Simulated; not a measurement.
**Cu on Pd (Palladium) (100)**

Aim: for Pd (Palladium), cut and relax a (100) slab, then find where and how strongly Cu adsorbs.

Computed with an electronic-structure code (DFT r2SCAN, scalar-relativistic, plane waves, PAW, unless a step's input says otherwise).

## (1) Starting point

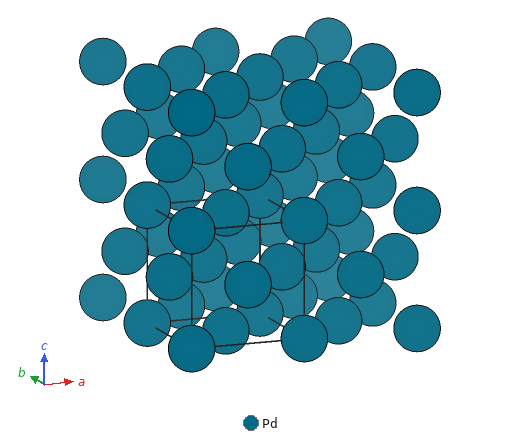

The starting structure, seen slightly off an axis (palladium blue). 2×2×2 cells are drawn. Atoms on the faces are drawn again on the opposite ones. The cell drawn here is the conventional one.

As a file:

```xyz
1
Lattice="0.0000 1.9537 1.9537 1.9537 0.0000 1.9537 1.9537 1.9537 0.0000" Properties=species:S:1:pos:R:3 pbc="T T T"
Pd    0.0000    0.0000    0.0000
```

It is the result of an earlier relaxation at this level (volume 14.91 Å³/atom; gap on the mesh: none (metal)).

## (2) The slab

Planes are indexed in the bulk's conventional cell (Fm-3m (No. 225)), a = 3.907 Å, b = 3.907 Å, c = 3.907 Å, α = 90.00°, β = 90.00°, γ = 90.00°.

A (100) slab, 5.9 Å thick as cut, with 17 Å of vacuum; its outer planes are Pd (top) and Pd (bottom).

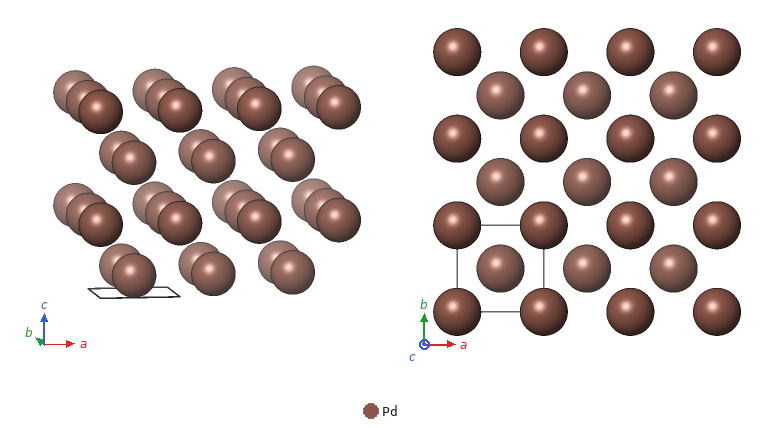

The slab as cut, seen from the side (left, normal up) and from above (right); palladium brown. 3×3 surface cells are drawn (two deep in side views), with atoms on the cell's edges repeated; the outline under the slab is one cell, and the vacuum is left out.

## (3) The clean surface, relaxed

input.yaml

```yaml
crystal:
  lattice:
    - [2.7629892872, 0.0, 0.0]
    - [0.0, 2.7629892872, 0.0]
    - [0.0, 0.0, 22.861185384]
  atoms:
    - { symbol: Pd, position: [0.5, 0.5, 0.3718092416] }
    - { symbol: Pd, position: [0.0, 0.0, 0.4572697472] }
    - { symbol: Pd, position: [0.5, 0.5, 0.5427302528] }
    - { symbol: Pd, position: [0.0, 0.0, 0.6281907584] }
basis:
  ecutwfc: 500
kpoints:
  mp_grid: { grid: [10, 10, 1] }
hamiltonian:
  xc: r2scan
scf:
  occupations: { method: gaussian, width: 0.1 }
output:
  forces: true
  eigenvalues: true
  write_density: true
  write_potential: true
  elf: true
  volumetric_format: npy
relax:
  adjacent_minimum: "off"
  f_tol: 0.03
  max_steps: 70
  constraints: [{ sites: [0, 1] }]
efield:
  axis: 3
  dipole_correction: true
```

Command:

```bash
dft run input.yaml --threads 2 --pin off --max-ram 5120MiB --backend cpu --events-out ev --progress --plain --runs-dir out
```

Output, cut to the lines that bear on the results:

```text
Warning: RAYON_NUM_THREADS=2 ignored (pool sized by the plan → 2); use --threads N
[...]
Pseudopotentials: kind: paw
Pseudopotential: Pd, paw, valence charge 18, recommended cutoff 500 eV (meta_gga), Pd.paw
Functional definition: r2SCAN
[...]
Crystal: 4 atoms, lattice volume = 174.525 Å³
Basis set: ecut = 500 eV, 4379 PW (Γ), exchange–correlation on 96×96×720 points (64 copies of the dense FFT grid, shifted against one another)
Bands: 44, of which v1, the nominal top of the filled ones, is band 36 counted from 1 (35 counted from 0)
Symmetry: 8 space group operations
k-points: 21 of 100
[...]
SCF iter   1: F=—  HF=-27941.290376 eV  |F-HF|=—  |Δ(HF+E_count)|=         —  Δρ=1.41e-2  dr2=4.90e-1  dr2_τ=4.20e-2  ethr=1.77e-3  p=0.000 e·Å  D=3.97e-13 V/Å  ΔV_dip=-0.00 eV  dr2_dipole=1.23e-7  V_vac-E_F(+/−)=5.17/5.17 eV  ⟨swp⟩=8.6  Hψ=4203  notcnv=0  defer=9
[...]
relax step   1: F+E_penalty+E_count = -27941.32035863 eV  Δ(F+E_penalty+E_count) = +0.000e0 eV  max|allowed force component| = 1.092e-1 eV/Å  Δτ_max = 0.0000 Å  (7 SCF iters, dr2 threshold 2.25e-5 eV, accepted)
[...]
relax step   2: F+E_penalty+E_count = -27941.32251708 eV  Δ(F+E_penalty+E_count) = -2.158e-3 eV  max|allowed force component| = 2.995e-2 eV/Å  Δτ_max = 0.0522 Å  (9 SCF iters, accepted)
[...]
SCF iter   7: F=-27941.322517 eV  HF=-27941.322517 eV  |F-HF|=1.16e-8  |Δ(HF+E_count)|=   9.01e-9  Δρ=1.79e-6  dr2=1.19e-8  dr2_τ=3.68e-10  ethr=2.51e-11  p=0.000 e·Å  D=1.02e-4 V/Å  ΔV_dip=-0.00 eV  dr2_dipole=3.74e-10  V_vac-E_F(+/−)=5.07/5.07 eV  ⟨swp⟩=10.7  Hψ=6359  notcnv=0
[...]
WARN: The output density's exchange-correlation potential varies sharply where the density is thin. Do not read a vacuum level from v_tot or v_xc, or from such a field of the output density. On a cell that repeats whose density bears no net charge and no dipole along the vacuum's axis use [...]
SCF converged after 7 iterations
an eigenvalue changed by more than its tolerance at an iteration that met the thresholds in force, so the SCF went on 2 times, its first undamped step at iteration 3: the last check found none over its tolerance
Free energy (F): -27941.322517 eV
[...]
E sigma→0 (E₀):  -27941.299119 eV
Entropy (-TS):   -0.046796 eV (-11.699 meV/atom)
Fermi energy:    3.280318 eV
Dipole field:    D = 0.000130 V/Å  (p = 0.000125 e·Å, saw-weighted, corrected)
Work function:   Φ+ = 5.0693 eV   Φ− = 5.0723 eV
Levels:          The Fermi level and band energies are counted from a zero that moves with the ramp; work functions are not
[...]
--- Forces (eV/Å), atoms counted from 1 ---
  atom   1  Pd     0.00000000     0.00000000     0.11430443
  atom   2  Pd    -0.00000000     0.00000000    -0.12719668
  atom   3  Pd    -0.00000000     0.00000000    -0.01699592
  atom   4  Pd     0.00000000     0.00000000     0.02985168
[...]
--- Band table (eV; the first three rows and the last of 21) ---
[...]
--- Relaxed structure (2 steps of the walk, 2 accepted, 0 SCFs on fresh bases) ---
  F+E_penalty+E_count = -27941.32251708 eV   max|allowed force component| = 2.995e-2 eV/Å
  atoms:
    - { symbol: Pd, position: [0.5, 0.5, 0.3718092416] }
    - { symbol: Pd, position: [0.0, 0.0, 0.4572697472] }
    - { symbol: Pd, position: [0.5, 0.5, 0.541776102662048] }
    - { symbol: Pd, position: [6.970457516101932e-35, 0.0, 0.6259079823142579] }
```

Wall time 38 s (2 threads of Intel Xeon Platinum 8488C (Sapphire Rapids), shared host); peak memory 0.95 GiB.

Relaxation path:

```csv
step,E - E(step 1) (eV/cell),largest force component (eV/Å)
1,0.0000,0.1092
2,-0.0022,0.0299
```

Step 1 is the start.

A dipole layer in the vacuum cancels the field that periodic copies would set up if the slab's two faces differ.

Atoms 1, 2, counted from 1, stay fixed.

This gives work function 5.07 eV.

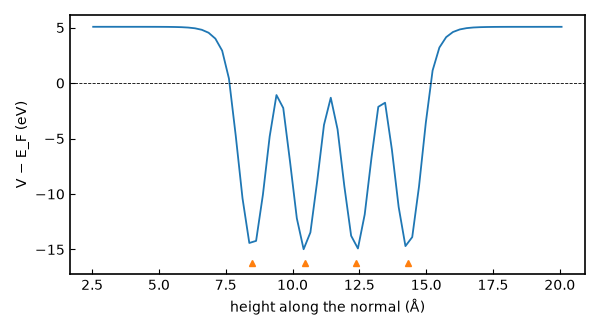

Plane-averaged electrostatic potential energy of an electron across the slab, counted from the Fermi level; triangles mark the atomic planes. The flat parts are the vacuum levels.

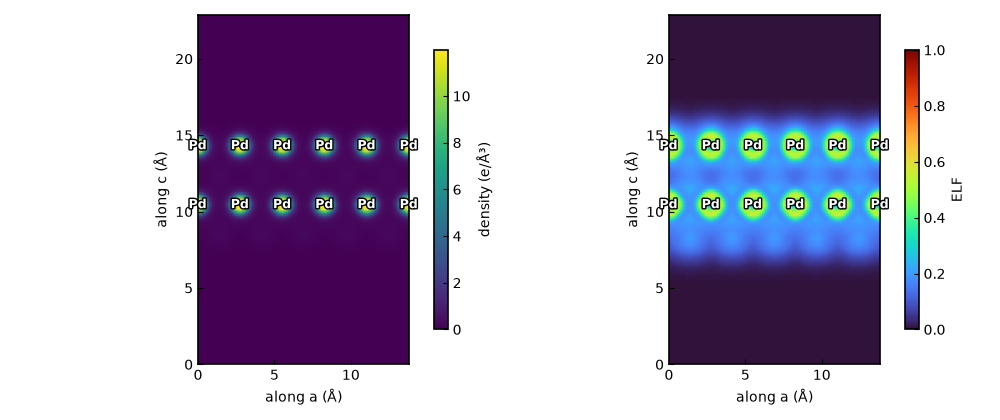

Density (left) and ELF (right) in a lattice plane of the grid's cell (edges 2.76 and 22.86 Å, at 0.000 of the third edge), which holds Pd. Only atoms in the plane are labelled; the density scale stops at 11.97 e/Å³. Both are smooth fields of the valence electrons: close to the nuclei they are not physical.

## (4) Start: Cu, top (Pd)

input.yaml, as its differences from that of step 3:

```diff
@@ -4,8 +4,9 @@
     - [0.0, 2.7629892872, 0.0]
-    - [0.0, 0.0, 22.861185384]
+    - [0.0, 0.0, 24.861185384]
   atoms:
-    - { symbol: Pd, position: [0.5, 0.5, 0.3718092416] }
-    - { symbol: Pd, position: [0.0, 0.0, 0.4572697472] }
-    - { symbol: Pd, position: [0.5, 0.5, 0.5427302528] }
-    - { symbol: Pd, position: [0.0, 0.0, 0.6281907584] }
+    - { symbol: Pd, position: [0.5, 0.5, 0.3418984199] }
+    - { symbol: Pd, position: [0.0, 0.0, 0.420483911] }
+    - { symbol: Pd, position: [0.5, 0.5, 0.4981920101] }
+    - { symbol: Pd, position: [0.0, 0.0, 0.5755557587] }
+    - { symbol: Cu, position: [0.0, 0.0, 0.6849632531] }
 basis:
```

Command:

```bash
dft run input.yaml --threads 2 --pin off --max-ram 5120MiB --backend cpu --events-out ev --progress --plain --runs-dir out
```

Output, cut to the lines that bear on the results:

```text
Warning: RAYON_NUM_THREADS=2 ignored (pool sized by the plan → 2); use --threads N
[...]
Pseudopotentials: kind: paw
Pseudopotential: Pd, paw, valence charge 18, recommended cutoff 500 eV (meta_gga), Pd.paw
Pseudopotential: Cu, paw, valence charge 19, recommended cutoff 500 eV (meta_gga), Cu.paw
Functional definition: r2SCAN
[...]
Crystal: 5 atoms, lattice volume = 189.793 Å³
Basis set: ecut = 500 eV, 4739 PW (Γ), exchange–correlation on 96×96×768 points (64 copies of the dense FFT grid, shifted against one another)
Bands: 55, of which v1, the nominal top of the filled ones, is band 46 counted from 1 (45 counted from 0)
Symmetry: 8 space group operations
Space group: P4mm (ITA 99), of the structure as read, at distance tolerance 5.7e-5 Å
k-points: 21 of 100
[...]
SCF iter   1: F=—  HF=-34571.577815 eV  |F-HF|=—  |Δ(HF+E_count)|=         —  Δρ=1.97e-2  dr2=1.35e0  dr2_τ=4.53e-2  ethr=1.77e-3  p=0.014 e·Å  D=1.34e-2 V/Å  ΔV_dip=-0.33 eV  dr2_dipole=2.12e-1  V_vac-E_F(+/−)=4.79/5.12 eV  ⟨swp⟩=7.7  Hψ=4850  notcnv=0  defer=8
[...]
WARN: The output density's exchange-correlation potential varies sharply where the density is thin. Do not read a vacuum level from v_tot or v_xc, or from such a field of the output density. On a cell that repeats whose density bears no net charge and no dipole along the vacuum's axis use [...]
Entropy (-TS):   -0.053693 eV (-10.739 meV/atom)
Fermi energy:    4.166456 eV
Dipole field:    D = 0.032253 V/Å  (p = 0.033829 e·Å, saw-weighted, corrected)
Work function:   Φ+ = 4.3035 eV   Φ− = 5.1054 eV
Levels:          The Fermi level and band energies are counted from a zero that moves with the ramp; work functions are not
[...]
--- Forces (eV/Å), atoms counted from 1 ---
  atom   1  Pd    -0.00000000     0.00000000     0.11525318
  atom   2  Pd    -0.00000000     0.00000000    -0.11590306
  atom   3  Pd    -0.00000000     0.00000000    -0.00101363
  atom   4  Pd     0.00000000     0.00000000     0.00223652
  atom   5  Cu    -0.00000000     0.00000000    -0.00057276
[...]
--- Band table (eV; the first three rows and the last of 21) ---
[...]
--- Relaxed structure (4 steps of the walk, 4 accepted, 0 SCFs on fresh bases) ---
  F+E_penalty+E_count = -34571.74989743 eV   max|allowed force component| = 2.213e-3 eV/Å
  atoms:
    - { symbol: Pd, position: [0.5, 0.5, 0.3418984198999999] }
    - { symbol: Pd, position: [0.0, 0.0, 0.420483911] }
    - { symbol: Pd, position: [0.5, 0.5, 0.49890314122993024] }
    - { symbol: Pd, position: [2.1782679737818538e-35, 0.0, 0.5776105572192987] }
    - { symbol: Cu, position: [-7.623937908236488e-36, 0.0, 0.6742135799571343] }
```

Wall time 75 s (2 threads of Intel Xeon Platinum 8488C (Sapphire Rapids), shared host); peak memory 1.1 GiB.

The steps of the relaxation:

| step | energy from step 1 (eV/cell) | largest force component (eV/Å) |
| --- | --- | --- |
| 1 | 0.0000 | 0.9422 |
| 2 | -0.1718 | 0.1490 |
| 3 | -0.1757 | 0.0784 |
| 4 | -0.1766 | 0.0022 |

Step 1 is the start.

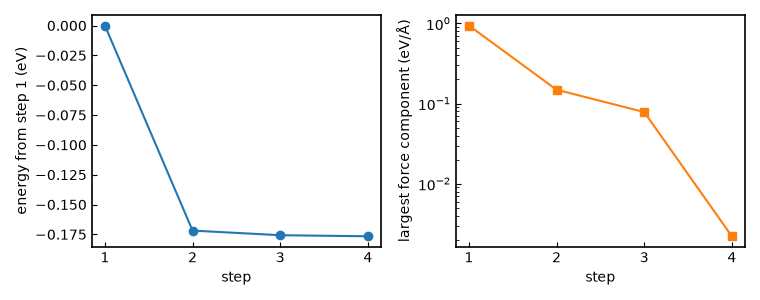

Energy and largest force along the relaxation.

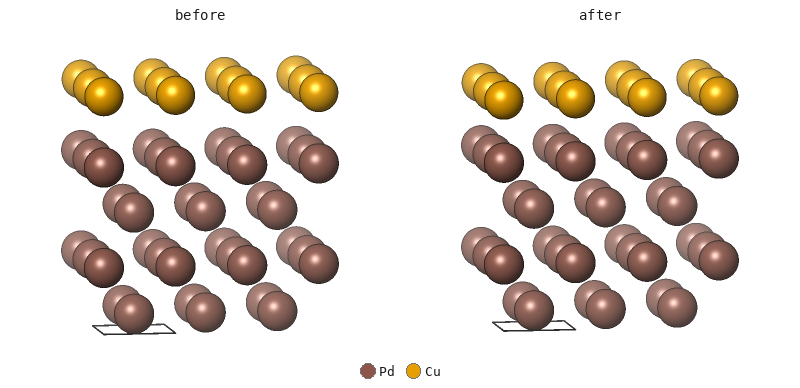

The structure before (left) and after (right) the relaxation, drawn at the same scale.

From the log: work function 4.30 eV (top face), 5.11 eV (bottom face); dipole along +c 0.034 e·Å per cell.

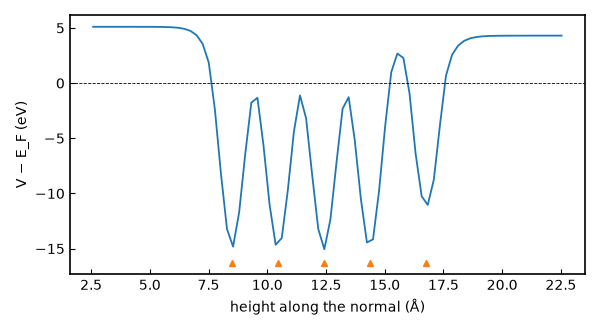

Plane-averaged electrostatic potential energy of an electron across the slab, counted from the Fermi level; triangles mark the atomic planes. The flat parts are the vacuum levels.

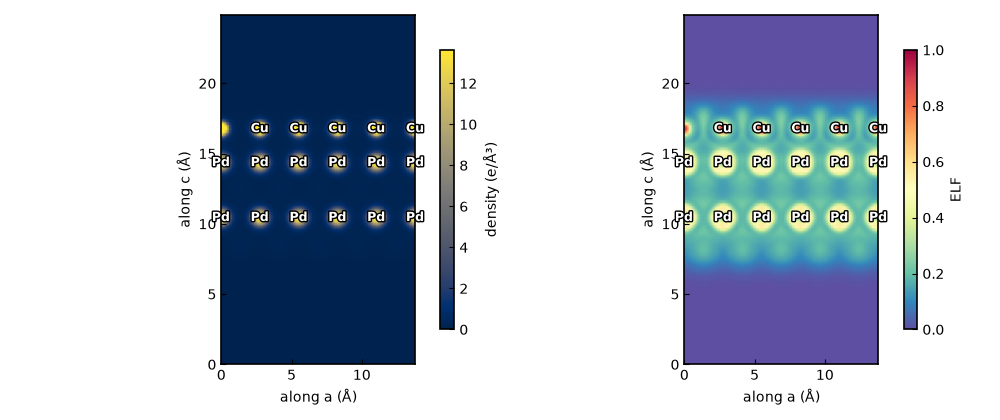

Density (left) and ELF (right) in a lattice plane of the grid's cell (edges 2.76 and 24.86 Å, at 0.000 of the third edge), which holds Pd and Cu. Only atoms in the plane are labelled; the density scale stops at 13.63 e/Å³. Both are smooth fields of the valence electrons: close to the nuclei they are not physical.

## (5) Cu at the bridge (Pd-Pd) site

input.yaml, as its differences from that of step 4:

```diff
@@ -10,3 +10,3 @@
     - { symbol: Pd, position: [0.0, 0.0, 0.5755557587] }
-    - { symbol: Cu, position: [0.0, 0.0, 0.6849632531] }
+    - { symbol: Cu, position: [0.0, 0.5, 0.6696783826] }
 basis:
```

Command:

```bash
dft run input.yaml --threads 2 --pin off --max-ram 5120MiB --backend cpu --events-out ev --progress --plain --runs-dir out
```

Output, cut to the lines that bear on the results:

```text
Warning: RAYON_NUM_THREADS=2 ignored (pool sized by the plan → 2); use --threads N
[...]
Pseudopotentials: kind: paw
Pseudopotential: Pd, paw, valence charge 18, recommended cutoff 500 eV (meta_gga), Pd.paw
Pseudopotential: Cu, paw, valence charge 19, recommended cutoff 500 eV (meta_gga), Cu.paw
Functional definition: r2SCAN
[...]
Crystal: 5 atoms, lattice volume = 189.793 Å³
Basis set: ecut = 500 eV, 4739 PW (Γ), exchange–correlation on 96×96×768 points (64 copies of the dense FFT grid, shifted against one another)
Bands: 55, of which v1, the nominal top of the filled ones, is band 46 counted from 1 (45 counted from 0)
Symmetry: 4 space group operations
Space group: Pmm2 (ITA 25), of the structure as read, at distance tolerance 5.7e-5 Å
k-points: 36 of 100
[...]
SCF iter   1: F=—  HF=-34571.975913 eV  |F-HF|=—  |Δ(HF+E_count)|=         —  Δρ=1.97e-2  dr2=9.13e-1  dr2_τ=4.19e-2  ethr=1.77e-3  p=0.021 e·Å  D=2.00e-2 V/Å  ΔV_dip=-0.50 eV  dr2_dipole=4.21e-2  V_vac-E_F(+/−)=4.66/5.16 eV  ⟨swp⟩=7.6  Hψ=8334  notcnv=0  defer=12
[...]
WARN: The output density's exchange-correlation potential varies sharply where the density is thin. Do not read a vacuum level from v_tot or v_xc, or from such a field of the output density. On a cell that repeats whose density bears no net charge and no dipole along the vacuum's axis use [...]
E sigma→0 (E₀):  -34572.097125 eV
Entropy (-TS):   -0.052810 eV (-10.562 meV/atom)
Fermi energy:    4.155156 eV
Dipole field:    D = 0.028579 V/Å  (p = 0.029975 e·Å, saw-weighted, corrected)
Work function:   Φ+ = 4.3694 eV   Φ− = 5.0799 eV
Levels:          The Fermi level and band energies are counted from a zero that moves with the ramp; work functions are not
[...]
--- Forces (eV/Å), atoms counted from 1 ---
  atom   1  Pd     0.00000000     0.00000000     0.10690807
  atom   2  Pd     0.00000000     0.00000000    -0.10869003
  atom   3  Pd     0.00000000     0.00000000    -0.01101101
  atom   4  Pd     0.00000000     0.00000000     0.01688727
  atom   5  Cu     0.00000000     0.00000000    -0.00410571
[...]
--- Band table (eV; the first three rows and the last of 36) ---
[...]
--- Relaxed structure (3 steps of the walk, 3 accepted, 0 SCFs on fresh bases) ---
  F+E_penalty+E_count = -34572.12353006 eV   max|allowed force component| = 1.711e-2 eV/Å
  atoms:
    - { symbol: Pd, position: [0.5, 0.5, 0.3418984198999999] }
    - { symbol: Pd, position: [0.0, 0.0, 0.420483911] }
    - { symbol: Pd, position: [0.5, 0.5, 0.49901236345299965] }
    - { symbol: Pd, position: [0.0, 0.0, 0.5782748156972763] }
    - { symbol: Cu, position: [0.0, 0.5, 0.6616723083214864] }
```

Run time: 1.8 min. Hardware: 2 threads of Intel Xeon Platinum 8488C (Sapphire Rapids), shared host; peak memory 1.2 GiB.

Step by step:

| step | energy from step 1 (eV/cell) | largest force component (eV/Å) |
| --- | --- | --- |
| 1 | 0.0000 | 1.0945 |
| 2 | -0.1506 | 0.0934 |
| 3 | -0.1511 | 0.0171 |

Step 1 is the start.

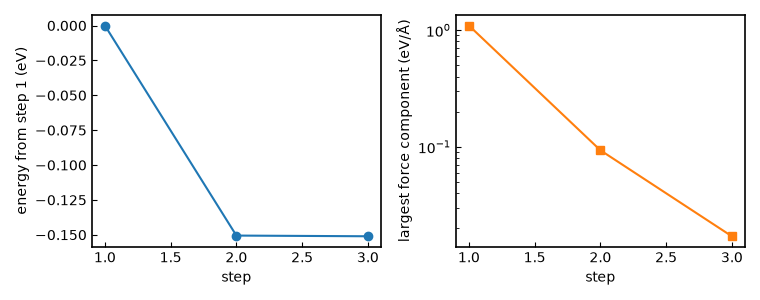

Energy and largest force along the relaxation.

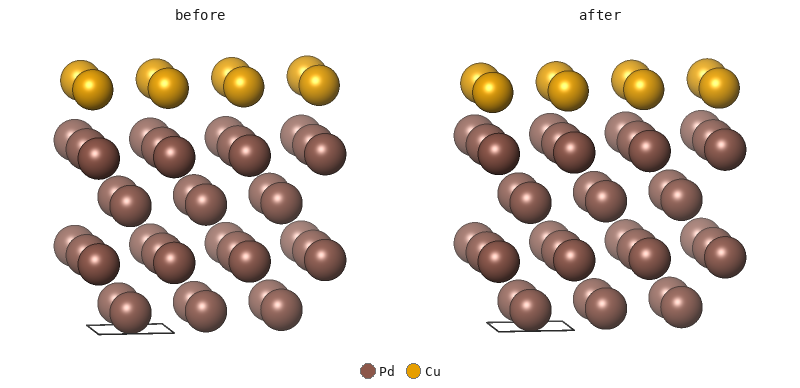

The structure before (left) and after (right) the relaxation, drawn at the same scale.

From the log: work function 4.37 eV (top face), 5.08 eV (bottom face); dipole along +c 0.030 e·Å per cell.

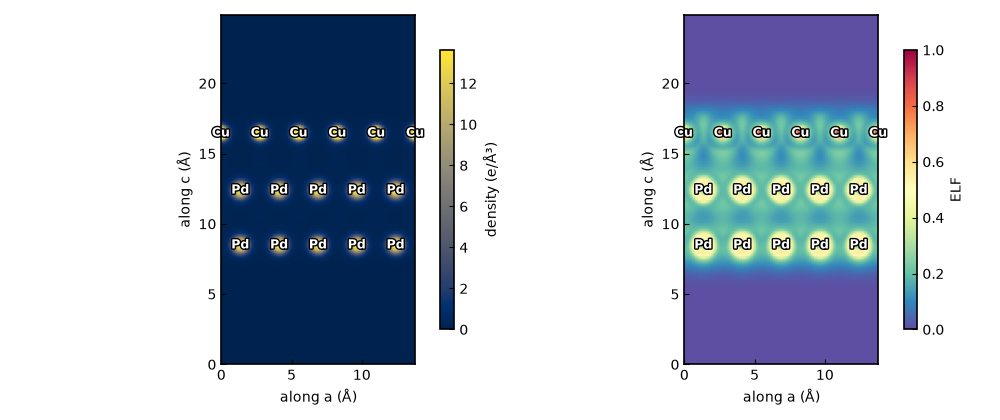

Density (left) and ELF (right) in a lattice plane of the grid's cell (edges 2.76 and 24.86 Å, at 0.500 of the third edge), which holds Pd and Cu. Only atoms in the plane are labelled; the density scale stops at 13.63 e/Å³. Both are smooth fields of the valence electrons: close to the nuclei they are not physical.

[end of part 1 of 2]
